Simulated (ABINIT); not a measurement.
# Electron bands of Rb₂Te

Rb₂Te in the cubic space group Fm3̄m, a = 8.562 Å. The bands below were taken from an LDA calculation by ABINIT (a plane-wave cutoff of 1061 eV). Dots are the computed points. Zero is the top of the valence band.

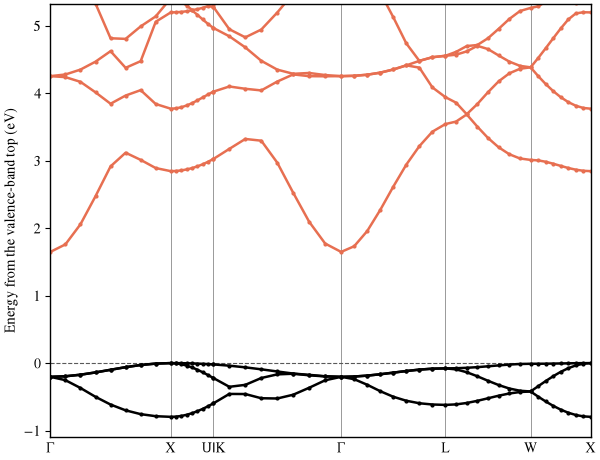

On the lines shown, the highest filled state is at X, the lowest empty one at Γ. That makes an indirect gap of 1.65 eV. Vertical transitions start at 1.85 eV, at Γ. The top valence bands (3 of them) reach down to −0.8 eV. Gaps from LDA tend to fall short of measured ones, often by a third or more. Spin–orbit coupling is left out; with Te in the crystal it would split and shift some of these bands, gaps included. Whether Rb₂Te takes this structure at room conditions isn't tested here.

```
point  highest filled (eV)  lowest empty (eV)  difference (eV)
    Γ                −0.20               1.65             1.85
    X                 0.00               2.84             2.84
    U                −0.02               3.03             3.04
    K                −0.02               3.03             3.04
    L                −0.08               3.54             3.62
    W                −0.01               3.01             3.02
```

Measured cost of this study's runs, whether or not they are used above (ABINIT, LDA, Rb2Te, 3 atoms, cutoff 39 Ha), all on 4 MPI ranks of Intel Xeon Platinum 8488C (Sapphire Rapids), shared host:

| run | k-mesh | wall time |
| --- | --- | --- |
| SCF | 4×4×4 | 35 s |
| bands | – | 1.7 min |

Each time is that of one step. Some steps read the files of earlier runs, which need not all be listed here.
